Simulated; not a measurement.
# Be3N2, mode at Γ of 90.3i cm⁻¹, pattern of space group no. 8: energy from the parent against largest atomic shift, fitted and tested on a withheld row

System: Be3N2, mode at Γ of 90.3i cm⁻¹, pattern of space group no. 8, 3 Be and 2 N in the cell. Cell as run: a = 2.805, b = 2.805, c = 4.633 Å, angles 90.0, 90.0, 120.0°, 5 atoms. From the study “What Be3N2 (P-3m1) distorts into”.

Method: DFT PBEsol, scalar-relativistic, plane waves, PAW. Settings shared by all rows: cutoff 420 eV. How so shallow a well moves with the k mesh was not tested. Each path keeps the symmetry of its pattern, so a lower phase may lie along a pattern not tried.

Results; the value marked ? is withheld:

```csv
largest atomic shift (Å),energy from the parent (meV/atom)
0,0.000
0.04,-0.049
0.08,-0.161
0.14,-0.190
0.22,?
0.32,8.303
```

Fit the rows given and predict the energy from the parent at largest atomic shift = 0.22 Å.

**Law.** Measured from the parent, where it is zero, the energy is expanded in even powers of the amplitude, as for a mode whose two signs are alike. In symbols, E = c2 u² + c4 u⁴ + c6 u⁶, with energy from the parent in meV/atom.

**Fit.** Least squares on 4 rows gives c2 = -32.7231, c4 = 1189.97 and c6 = -767.299.

```csv
largest atomic shift (Å),computed,fit,computed − fit
0.04,-0.049,-0.0493,0.0003
0.08,-0.161,-0.1609,-0.0001
0.14,-0.190,-0.1900,0.0000
0.32,8.303,8.3030,0.0000
```

The quadratic term is negative, so the parent is unstable along this mode; the fit's minimum lies at u = 0.118 Å, 0.227 meV/atom down.

**Prediction.** At largest atomic shift = 0.22 Å the law predicts 1.1168 meV/atom. The computed value is 1.112 meV/atom, 0.0048 below the prediction. The row lies between fitted rows, so this is an interpolation.

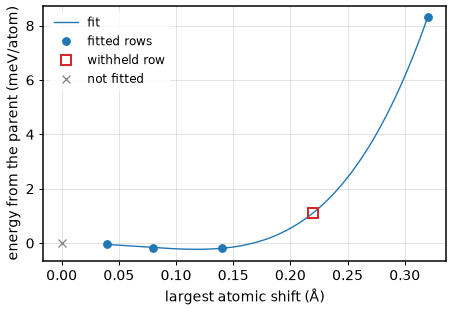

The rows, the fitted law and the withheld row.

Measured cost of this study's runs, whether or not they are used above (PBEsol, Be3N2, cutoff 420 eV), all on 4 threads of Arm Neoverse V1, shared host:

| run | atoms | k-mesh | q-mesh | runs | wall time |
| --- | --- | --- | --- | --- | --- |
| SCF | 5 | 9×9×4 | – | 1 | 1 s |
| cell relaxation | 5 | 9×9×6 | – | 3 | 1.2 to 51 s each |
| DFPT phonons and Raman tensors | 5 | 9×9×6 | – | 1 | 3.9 min |
| DFPT phonons | 5 | 9×9×6 | 3×3×2 | 1 | 62 s |
| DFPT phonons | 5 | 12×12×8 | 4×4×4 | 1 | 7.4 min |
| SCF | 15 | 6×6×6 | – | 8 | 2 to 2.8 s each |
| SCF | 10 | 8×8×8 | – | 8 | 3.5 to 4.5 s each |
| cell relaxation | 15 | 6×6×6 | – | 2 | 9.3 to 26 s each |
| cell relaxation | 10 | 8×8×8 | – | 1 | 48 s |
| cell relaxation | 10 | 8×8×6 | – | 1 | 6.4 s |
| SCF | 5 | 9×9×6 | – | 14 | 0.56 to 8.8 s each |
| DFPT phonons | 10 | 8×8×6 | – | 1 | 2.3 min |
| cell relaxation | 5 | 8×8×6 | – | 1 | 4.9 s |
| DFPT phonons and Raman tensors | 5 | 8×8×6 | – | 1 | 3.8 min |

[Logs are printed without paths, hosts, clocks, repeated set-up lines and the standing remarks that a program may print on its own settings, such as how far it seeks lower states.]

[Hosts, paths, dates, database ids (printed as entryN), source tags and the programs' standing remarks are cut or masked in the printed files.]
